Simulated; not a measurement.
# The first electron to leave Zr¹¹⁺

Aim: remove one electron from each of the outer sub-shells of Zr¹¹⁺ ([Ar] 3d10 4s1) in turn, let the ion relax, and find the cheapest removal. The parent's configuration is the lowest that an earlier search found at this level.

Program: a radial shooting solver on a logarithmic mesh, Libxc functionals. Level of theory: Dirac Kohn-Sham, PBE, spin-unpolarised, spherical densities, finite nucleus. These are calculated values, not measurements, unless marked.

**Measured values to compare with.**

NIST reports: ionisation energy of Zr¹¹⁺ 236.252 ± 0.025 eV.

How close the calculation comes is told below.

### 1 Starting point

| Quantity | Value |
| --- | --- |
| element | zirconium (Z = 40) |
| charge | +11 |
| electrons | 29 |
| configuration | [Ar] 3d10 4s1 |
| nuclear rms radius | 4.2694 fm |

In the logs a row gives level, spin channel, occupation and eigenvalue; Etot, Ekin, Encl (electron-nucleus), Eh (Hartree) and Exc are energies, all in hartree; err is the last residual, it the number of iterations.

A shell typed twice in an input gives the lower j, then the higher j.

### 2 The parent, Zr¹¹⁺

From an earlier run at this level the parent has E = -3560.593722 hartree and these outer levels (eV):

| level | occupation | energy (eV) |
| --- | --- | --- |
| 2p1/2 | 2 | -2470.2 |
| 2p3/2 | 4 | -2384.2 |
| 3s1/2 | 2 | -607.47 |
| 3p1/2 | 2 | -529.77 |
| 3p3/2 | 4 | -515.84 |
| 3d3/2 | 4 | -378.91 |
| 3d5/2 | 6 | -376.33 |
| 4s1/2 | 1 | -227.15 |

### 3 Remove 4s1/2: [Ar] 3d10

Settings of this run:

```text
Z 40
configuration [Ar] 3d10
relativity Dirac
functional pbe,pbe
spin unpolarised
j_filling energy
nucleus finite rms 4.2694 fm
c 137.035999084
```

The log of the run:

```text
1s1/2   1   2.0000        -663.78785005
2s1/2   1   2.0000         -99.47405969
2p1/2   1   2.0000         -91.83751521
2p3/2   1   4.0000         -88.67499716
3s1/2   1   2.0000         -23.32226734
3p1/2   1   2.0000         -20.46736673
3p3/2   1   4.0000         -19.95304631
3d3/2   1   4.0000         -14.92220445
3d5/2   1   6.0000         -14.82632815
Etot -3551.8578972735136
Ekin 3671.5366498646626
Encl -8319.59618500343
Eh 1203.296894853026
Exc -107.09525698777321
err 2.994214646597259e-09
it 14
```

E − E(parent) = 237.71 eV.

### 4 Remove 3d5/2: [Ar] 3d(3/2: 4, 5/2: 5) 4s1

Input: that of step 3 with these lines changed.

```diff
@@ -1,3 +1,3 @@
 Z 40
-configuration [Ar] 3d10
+configuration [Ar] 3d4 3d5 4s1
 relativity Dirac
```

The log of the run:

```text
1s1/2   1   2.0000        -664.67389103
2s1/2   1   2.0000        -100.43978943
2p1/2   1   2.0000         -92.80155128
2p3/2   1   4.0000         -89.63956446
3s1/2   1   2.0000         -23.99669044
3p1/2   1   2.0000         -21.14759537
3p3/2   1   4.0000         -20.62142236
3d3/2   1   4.0000         -15.62903338
3d5/2   1   5.0000         -15.52958060
4s1/2   1   1.0000          -9.34930364
Etot -3545.9194896739123
Ekin 3666.2112819933823
Encl -8287.473558364876
Eh 1181.1815748370454
Exc -105.83878813946441
err 2.324615675471501e-09
it 14
```

E − E(parent) = 399.31 eV.

### 5 Remove 3d3/2: [Ar] 3d(3/2: 3, 5/2: 6) 4s1

Input: that of step 4 with these lines changed.

```diff
@@ -1,3 +1,3 @@
 Z 40
-configuration [Ar] 3d4 3d5 4s1
+configuration [Ar] 3d3 3d6 4s1
 relativity Dirac
```

The log of the run:

```text
1s1/2   1   2.0000        -664.68904200
2s1/2   1   2.0000        -100.45201738
2p1/2   1   2.0000         -92.81468067
2p3/2   1   4.0000         -89.65254460
3s1/2   1   2.0000         -24.00049584
3p1/2   1   2.0000         -21.15158212
3p3/2   1   4.0000         -20.62526288
3d3/2   1   3.0000         -15.63349885
3d5/2   1   6.0000         -15.53398795
4s1/2   1   1.0000          -9.35007536
Etot -3545.8200078324053
Ekin 3665.914022643247
Encl -8286.880348776991
Eh 1180.9729801486192
Exc -105.8266618472799
err 2.3241402345803664e-09
it 14
```

E − E(parent) = 402.01 eV.

### 6 Remove 3p3/2: [Ne] 3s2 3p(1/2: 2, 3/2: 3) 3d10 4s1

Input: that of step 5 with these lines changed.

```diff
@@ -1,3 +1,3 @@
 Z 40
-configuration [Ar] 3d3 3d6 4s1
+configuration [Ne] 3s2 3p2 3p3 3d10 4s1
 relativity Dirac
```

The log of the run:

```text
1s1/2   1   2.0000        -664.87368460
2s1/2   1   2.0000        -100.37928889
2p1/2   1   2.0000         -92.77077642
2p3/2   1   4.0000         -89.60316897
3s1/2   1   2.0000         -23.97413649
3p1/2   1   2.0000         -21.12546357
3p3/2   1   3.0000         -20.60062567
3d3/2   1   4.0000         -15.58905027
3d5/2   1   6.0000         -15.49015563
4s1/2   1   1.0000          -9.34745184
Etot -3540.818302880636
Ekin 3660.8229425801146
Encl -8277.549149954677
Eh 1181.622531914127
Exc -105.71462742020063
err 7.218434580873537e-09
it 13
```

E − E(parent) = 538.12 eV.

### 7 Results

| case | final configuration | Δ-SCF (eV) | −ε of the level emptied (eV) |
| --- | --- | --- | --- |
| remove 4s1/2 | [Ar] 3d10 | 237.71 | 227.15 |
| remove 3d5/2 | [Ar] 3d(3/2: 4, 5/2: 5) 4s1 | 399.31 | 376.33 |
| remove 3d3/2 | [Ar] 3d(3/2: 3, 5/2: 6) 4s1 | 402.01 | 378.91 |
| remove 3p3/2 | [Ne] 3s2 3p(1/2: 2, 3/2: 3) 3d10 4s1 | 538.12 | 515.84 |

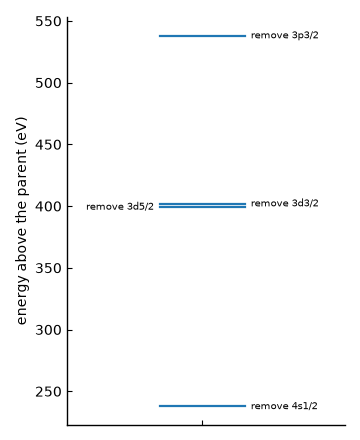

Cost of each removal (blue) and rearrangement (red).

In words: The 4s1/2 electron leaves first, at 237.71 eV; the next cheapest, 3d5/2, costs 399.31 eV. 4s1/2 is also the highest occupied level of the parent. NIST lists 236.25 eV (measured), between the same two configurations. Spin polarisation and multiplet splitting are left out, so open shells lie too high by an amount that depends on their filling.

Timing: 5 timed runs behind this took 0.08 to 0.09 s of wall time each (median 0.08 s), on one thread (processor not recorded).
